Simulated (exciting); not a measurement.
# The F K edge of SnF₄: the core exciton

SnF₄, tetragonal, space group I4/mmm (No. 139), a = 4.050 Å and c = 7.930 Å. The absorbing F atom has two Sn at 2.02 Å as nearest neighbours. The F K edge comes from the Bethe–Salpeter equation on LDA bands in exciting, an all-electron program, with 24 empty bands on 3 × 3 × 4 k-points and a Lorentzian half width of 0.45 eV. The legend names which part of the interaction between the excited electron and the core hole is kept.

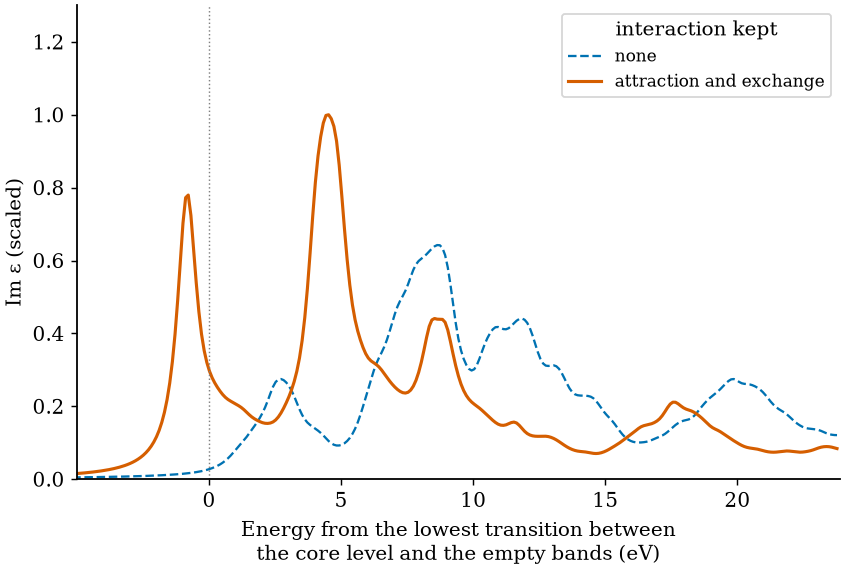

In the range drawn the curve without any interaction is highest at 8.7 eV, the one with the full interaction at 4.5 eV. Of the absorption drawn, the part below 3 eV rises from 8 to 25 %: the attraction between the electron and the hole moves weight down. The maximum at −0.8 eV lies under the onset: there the electron is bound to the core hole. On 36 k-points such energies aren't converged. With 36 k-points the small features at higher energy aren't all real. The crystal has two inequivalent F sites; this is one of them.

Unless a measurement is named, the values are calculated.

Measured cost of the runs behind these results (exciting, LDA, LAPW, SnF4, 5 atoms), on shared hosts:

| run | k-mesh | empty bands | hardware | wall time |
| --- | --- | --- | --- | --- |
| SCF | 4×4×4 | – | 2 MPI ranks of Arm Neoverse V1 | 2.6 min |
| core-level BSE, from stored matrix elements | 3×3×4 | 24 | 2 MPI ranks of Arm Neoverse V1 | 12 min |
| independent-particle core spectrum, from stored matrix elements | 3×3×4 | 24 | 2 threads of Arm Neoverse V1 | 3 s |

Each time is that of one step. Some steps read the files of earlier runs, which need not all be listed here.
